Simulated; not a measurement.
# SnTe (F-43m): Grüneisen parameters, part 2 of 2

Aim: how the phonons of SnTe (F-43m) shift with volume, and the thermal expansion that follows.

DFT PBEsol, scalar-relativistic, plane waves, PAW; PAW set soft_1.

So far, highest frequency on the path or at a solved wavevector (cm⁻¹): step 2 (response at finite wavevector) 120.

## Step 4: Phonons at the other volume, volume ratio 0.97

The phonons are repeated at this volume on the same k and q meshes.

File input.yaml:

```yaml
crystal:
  lattice:
    - [0.0, 3.5059188713, 3.5059188713]
    - [3.5059188713, 0.0, 3.5059188713]
    - [3.5059188713, 3.5059188713, 0.0]
  atoms:
    - { symbol: Sn, position: [0.0, 0.0, 0.0] }
    - { symbol: Te, position: [0.75, 0.75, 0.75] }
kpoints:
  mp_grid: { grid: [12, 12, 12] }
hamiltonian:
  xc: pbesol
  pseudopotentials: { kind: paw, paw: { folder: soft_1 }, xc_functional: pbe }
scf:
  occupations: { method: methfessel_paxton, width: 0.2 }
output:
  eigenvalues: true
phonons:
  method: dfpt
  qmesh: [4, 4, 4]
  temperatures: { t_max: 1000, t_step: 50 }
  qpath:
    path:
      - [[0.0, 0.0, 0.0], [-0.5, -0.5, 0.0], [-0.375, -0.375, 0.25]]
      - [[-0.375, 0.0, 0.375], [0.0, 0.0, 0.0], [0.0, 0.0, 0.5], [-0.5, -0.25, 0.25], [-0.5, -0.5, 0.0]]
    npoints: 10
```

Started as:

```bash
$ dft run input.yaml --threads 4 --pin off --max-ram 10240MiB --backend cpu --events-out ev --progress --plain --runs-dir out
```

Numbers of over 12 decimals in the logs are rounded to 6 here.

Log:

```text
[...]
Crystal: 2 atoms, lattice volume = 86.186 Å³
Basis set: ecut = 420 eV, 1687 PW (Γ), exchange–correlation on 72×72×72 points (8 copies of the dense FFT grid, shifted against one another)
Bands: 19, of which v1, the nominal top of the filled ones, is band 15 counted from 1 (14 counted from 0)
Symmetry: 24 space group operations
k-points: 72 of 1728 (time reversal used)
[...]
SCF iter   1: F=—  HF=-12851.329810 eV  |F-HF|=—  |Δ(HF+E_count)|=         —  Δρ=1.17e-2  dr2=2.01e-1  ethr=3.10e-3  ⟨swp⟩=6.8  Hψ=7337  notcnv=0
[...]
SCF iter  13: F=-12851.286414 eV  HF=-12851.286414 eV  |F-HF|=1.82e-12  |Δ(HF+E_count)|=  9.28e-11  S|Δr|=    0.00e0  Δρ=3.59e-8  dr2=9.40e-13  ethr=1.00e-12  ⟨swp⟩=7.9  Hψ=7207  notcnv=0
SCF 1 converged in 13 iterations: F = -12851.286414 eV  dr2 = 9.40e-13
[...]
SCF iter   6: F=-12851.286414 eV  HF=-12851.286414 eV  |F-HF|=9.09e-12  |Δ(HF+E_count)|=  1.82e-11  S|Δr|=    0.00e0  Δρ=9.71e-8  dr2=5.26e-12  ethr=1.00e-12  ⟨swp⟩=4.5  Hψ=4140  notcnv=0
SCF 2 converged in 6 iterations: F = -12851.286414 eV  dr2 = 5.26e-12
[...]
NSCF: frozen V_eff on 72 k-points
[...]
SCF converged after 13 iterations
[...]
Free energy (F): -12851.286414 eV
[...]
Internal energy: -12851.286172 eV  (E = F + TS)
E sigma→0 (E₀):  -12851.286354 eV
Entropy (-TS):   -0.000242 eV (-0.121 meV/atom)
Fermi energy:    5.828279 eV
[...]
--- Band table (eV; the first three rows and the last of 72) ---
  k-point 0: bands = [... 11 lower, 0.8502, 3.6744, 3.6744, 3.6744, 6.7441, 6.7441, 6.7441, 9.7650]
  k-point 1: bands = [... 11 lower, 0.6424, 3.6215, 3.6215, 3.7554, 6.7904, 6.8306, 6.8306, 10.0243]
  k-point 2: bands = [... 11 lower, 0.1499, 3.4900, 3.4900, 3.8566, 7.0431, 7.0455, 7.0455, 10.6265]
  k-point 71: bands = [... 11 lower, -1.8236, 2.0155, 2.1149, 5.9657, 7.2275, 7.9622, 8.9369, 11.2504]
[...]
ASR residual: 3.916e-5 → 0.000e0 eV/Å²; symmetrization residual: 2.019e-5 eV/Å²
  ASR residual per site (eV/Å²): 2.55e-5 3.92e-5
  Γ frequencies (cm⁻¹): 0.00 0.00 0.00 113.54 113.54 113.54
--- Phonons (arbitrary-q DFPT): 8 irreducible q on the 4×4×4 mesh ---
[...]
interpolated dispersion: 62 rows × 6 modes
[...]
```

It took 6.5 min on 4 threads of Intel Xeon 6975P-C (Granite Rapids), shared host; peak memory 5.8 GiB.

Numbers from this step:

- sum-rule residual before enforcement: 3.92e-5 eV/Å²
- lowest frequency on the path: -41.32 cm⁻¹
- highest frequency on the path or at a solved wavevector: 122.9 cm⁻¹
- highest optical mode at the zone centre (no LO-TO term): 113.5 cm⁻¹
- lowest optical zone-centre mode: 113.5 cm⁻¹
- lowest mode on the q mesh (acoustic modes at Γ apart): -41.17 cm⁻¹

Frequencies (cm⁻¹) solved at each irreducible wavevector; negative means imaginary. Frequencies by wavevector, by row:

| q in reciprocal lattice units | star | mode 1 | mode 2 | mode 3 | mode 4 | mode 5 | mode 6 |
| --- | --- | --- | --- | --- | --- | --- | --- |
| 0 0 0 | 1 | 0 | 0 | 0 | 113.5 | 113.5 | 113.5 |
| 0 0 0.25 | 8 | -18.8 | -18.8 | 31.3 | 111.9 | 111.9 | 122 |
| 0 0 -0.5 | 4 | -20.3 | -20.3 | 57.9 | 111.2 | 111.2 | 121.1 |
| 0 0.25 0.25 | 6 | -38.6 | -38.6 | 54.4 | 102.9 | 102.9 | 118.9 |
| 0 0.25 -0.5 | 24 | -31.9 | -30.6 | 75.7 | 100.3 | 101 | 112.9 |
| 0 0.25 -0.25 | 12 | -38.8 | -21 | 61.6 | 104.7 | 108.1 | 114.8 |
| 0 -0.5 -0.5 | 3 | -39.6 | -39.6 | 85.5 | 85.5 | 88.6 | 89.4 |
| 0.25 -0.5 -0.25 | 6 | -41.2 | -20.3 | 90.2 | 90.8 | 96.7 | 103.7 |

The highest optical mode at the zone centre (no LO-TO term) is 113.5 cm⁻¹, +5.2 cm⁻¹ against the base run.

## Step 5: Relaxing at another volume, volume ratio 1.03

The volume is scaled by 1.03 and held; symmetry leaves nothing to relax, so this is a single point. The modes can then be followed against volume.

input.yaml, the sections that differ from step 4:

```yaml
crystal:
  lattice:
    - [0.0, 3.5767646027, 3.5767646027]
    - [3.5767646027, 0.0, 3.5767646027]
    - [3.5767646027, 3.5767646027, 0.0]
  atoms:
    - { symbol: Sn, position: [0.0, 0.0, 0.0] }
    - { symbol: Te, position: [0.75, 0.75, 0.75] }
output:
  forces: true
  stress: true
  eigenvalues: true
# kpoints, hamiltonian, scf: as in step 4
# phonons: removed
```

Log:

```text
[...]
Crystal: 2 atoms, lattice volume = 91.517 Å³
Basis set: ecut = 420 eV, 1807 PW (Γ), exchange–correlation on 72×72×72 points (8 copies of the dense FFT grid, shifted against one another)
Bands: 19, of which v1, the nominal top of the filled ones, is band 15 counted from 1 (14 counted from 0)
Symmetry: 24 space group operations
[...]
k-points: 72 of 1728 (time reversal used)
[...]
P = ⅓ Tr σ = -0.7280 GPa (-7.280 kbar)
--- Band table (eV; the first three rows and the last of 72) ---
  k-point 0: bands = [... 11 lower, 0.0215, 3.1702, 3.1702, 3.1702, 6.1382, 6.1382, 6.1382, 9.1358]
  k-point 1: bands = [... 11 lower, -0.1433, 3.1218, 3.1218, 3.2230, 6.1791, 6.2182, 6.2182, 9.3783]
  k-point 2: bands = [... 11 lower, -0.5492, 3.0008, 3.0008, 3.2854, 6.4018, 6.4182, 6.4182, 9.9491]
  k-point 71: bands = [... 11 lower, -2.2812, 1.6462, 1.7384, 5.2301, 6.5074, 7.3512, 8.2696, 10.4610]
[key lines of the parts left out:]
SCF converged after 8 iterations
Free energy (F): -12851.287152 eV
Fermi energy:    5.194122 eV
```

Elapsed: 1.9 s, on 4 threads; peak memory 0.5 GiB.

Numbers from this step:

```
pressure        : -0.7280 GPa
volume per atom : 45.76 Å³
```

The run ends at a pressure of -0.73 GPa.

## Step 6: Phonons at the other volume, volume ratio 1.03

The phonons are repeated at this volume on the same k and q meshes.

Changes to input.yaml since step 5:

```diff
@@ -16,4 +16,11 @@
 output:
-  forces: true
-  stress: true
   eigenvalues: true
+phonons:
+  method: dfpt
+  qmesh: [4, 4, 4]
+  temperatures: { t_max: 1000, t_step: 50 }
+  qpath:
+    path:
+      - [[0.0, 0.0, 0.0], [-0.5, -0.5, 0.0], [-0.375, -0.375, 0.25]]
+      - [[-0.375, 0.0, 0.375], [0.0, 0.0, 0.0], [0.0, 0.0, 0.5], [-0.5, -0.25, 0.25], [-0.5, -0.5, 0.0]]
+    npoints: 10
```

Log:

```text
[...]
Crystal: 2 atoms, lattice volume = 91.517 Å³
Basis set: ecut = 420 eV, 1807 PW (Γ), exchange–correlation on 72×72×72 points (8 copies of the dense FFT grid, shifted against one another)
Bands: 19, of which v1, the nominal top of the filled ones, is band 15 counted from 1 (14 counted from 0)
Symmetry: 24 space group operations
k-points: 72 of 1728 (time reversal used)
[...]
k-point 71: bands = [... 11 lower, -2.2812, 1.6462, 1.7384, 5.2302, 6.5074, 7.3513, 8.2696, 10.4611]
[...]
ASR residual: 3.075e-5 → 0.000e0 eV/Å²; symmetrization residual: 2.592e-5 eV/Å²
  ASR residual per site (eV/Å²): 3.08e-5 6.96e-6
  Γ frequencies (cm⁻¹): 0.00 0.00 0.00 103.67 103.67 103.67
--- Phonons (arbitrary-q DFPT): 8 irreducible q on the 4×4×4 mesh ---
[...]
interpolated dispersion: 62 rows × 6 modes
[...]
[key lines of the parts left out:]
SCF converged after 10 iterations
Free energy (F): -12851.287152 eV
Fermi energy:    5.194188 eV
```

Run time: 5.6 min. Hardware: 4 threads; peak memory 6.1 GiB; 21 min of CPU time.

This step gave:

- sum-rule residual before enforcement: 3.08e-5 eV/Å²
- lowest frequency on the path: -33.73 cm⁻¹
- highest frequency on the path or at a solved wavevector: 116.1 cm⁻¹
- highest optical mode at the zone centre (no LO-TO term): 103.7 cm⁻¹
- lowest optical zone-centre mode: 103.7 cm⁻¹
- lowest mode on the q mesh (acoustic modes at Γ apart): -32.88 cm⁻¹

Frequencies (cm⁻¹) solved at each irreducible wavevector; negative means imaginary. Frequencies by wavevector, by row:

| q in reciprocal lattice units | star | mode 1 | mode 2 | mode 3 | mode 4 | mode 5 | mode 6 |
| --- | --- | --- | --- | --- | --- | --- | --- |
| 0 0 0 | 1 | 0 | 0 | 0 | 103.7 | 103.7 | 103.7 |
| 0 0 0.25 | 8 | -11.4 | -11.4 | 35.4 | 101.6 | 101.6 | 115.3 |
| 0 0 -0.5 | 4 | -6.1 | -6.1 | 62 | 99.9 | 99.9 | 111.6 |
| 0 0.25 0.25 | 6 | -30.9 | -30.9 | 52.9 | 92.8 | 92.8 | 113.7 |
| 0 0.25 -0.5 | 24 | -20.9 | -19.1 | 73.2 | 88.3 | 88.9 | 107.2 |
| 0 0.25 -0.25 | 12 | -27.6 | -3.8 | 59.8 | 93.3 | 97.4 | 108.6 |
| 0 -0.5 -0.5 | 3 | -32.9 | -32.9 | 73.7 | 73.7 | 88.1 | 91.4 |
| 0.25 -0.5 -0.25 | 6 | -30.6 | 14.8 | 76.9 | 86.4 | 86.6 | 98.9 |

The highest optical mode at the zone centre (no LO-TO term) is 103.7 cm⁻¹, -4.7 cm⁻¹ against the base run.

## Step 7: Grüneisen parameters

The Grüneisen parameter of a mode is minus the logarithmic change of its frequency with volume, −d ln ω / d ln V; weighted by heat capacity it gives the expansion.

Numbers from this step:

- bulk modulus: 26.1 GPa

The phonon branches at the labelled points (cm⁻¹):

| point | branch 1 | branch 2 | branch 3 | branch 4 | branch 5 | branch 6 |
| --- | --- | --- | --- | --- | --- | --- |
| Γ | 0 | 0 | 0 | 108 | 108 | 108 |
| X | -36 | -36 | 79 | 79 | 89 | 90 |
| U | -29 | -24 | 82 | 90 | 90 | 103 |
| jump to K | -29 | -24 | 82 | 90 | 90 | 103 |
| Γ | 0 | 0 | 0 | 108 | 108 | 108 |
| L | -15 | -15 | 60 | 106 | 106 | 116 |
| W | -36 | -8 | 83 | 89 | 91 | 101 |
| X | -36 | -36 | 79 | 79 | 89 | 90 |

The same for volume x 0.97:

| point | branch 1 | branch 2 | branch 3 | branch 4 | branch 5 | branch 6 |
| --- | --- | --- | --- | --- | --- | --- |
| Γ | 0 | 0 | 0 | 114 | 114 | 114 |
| X | -40 | -40 | 86 | 86 | 89 | 89 |
| U | -35 | -29 | 85 | 94 | 97 | 105 |
| K | -35 | -29 | 85 | 94 | 97 | 105 |
| Γ | 0 | 0 | 0 | 114 | 114 | 114 |
| L | -20 | -20 | 58 | 111 | 111 | 121 |
| W | -41 | -20 | 90 | 91 | 97 | 104 |
| X | -40 | -40 | 86 | 86 | 89 | 89 |

The same for volume x 1.03:

| point | branch 1 | branch 2 | branch 3 | branch 4 | branch 5 | branch 6 |
| --- | --- | --- | --- | --- | --- | --- |
| Γ | 0 | 0 | 0 | 104 | 104 | 104 |
| X | -33 | -33 | 74 | 74 | 88 | 91 |
| U | -23 | -18 | 77 | 84 | 87 | 100 |
| K | -23 | -18 | 77 | 84 | 87 | 100 |
| Γ | 0 | 0 | 0 | 104 | 104 | 104 |
| L | -6 | -6 | 62 | 100 | 100 | 112 |
| W | -31 | 15 | 77 | 86 | 87 | 99 |
| X | -33 | -33 | 74 | 74 | 88 | 91 |

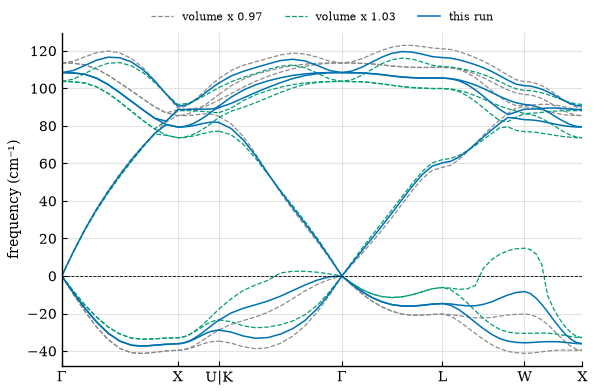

Phonon branches along the path; dashed: volume x 0.97 and volume x 1.03.

## Step 8: What came out

```json
{
  "bulk modulus": "26.1 GPa"
}
```

No expansion is given, because modes are imaginary at one volume or more. The highest optical mode at Γ goes from 114 to 104 cm⁻¹ as the cell grows, a Grüneisen parameter of 1.52. Branches are matched by rank, so values near crossings are rough. Where the functional closes the gap at Γ, the partly filled states at that one point of a Γ-centred mesh soften the zone-centre modes by up to a few per cent. With no gap, or one that is small against the smearing, the frequencies hang on the k mesh and the smearing, most of all near Kohn anomalies. A semilocal functional can close a gap that the real compound would have, so the metallic treatment may be an artefact of the level. Spin-orbit coupling is left out, which can matter for the heavy elements here. The PAW files were made for PBE and serve the other functionals too. A phonon run warned that its eigensolver left some bands unconverged in a pass.

[Logs are printed without paths, hosts, clocks, repeated set-up lines and the standing remarks that a program may print on its own settings, such as how far it seeks lower states.]

[Hosts, paths, dates, database ids (printed as entryN), source tags and the programs' standing remarks are cut or masked in the printed files.]
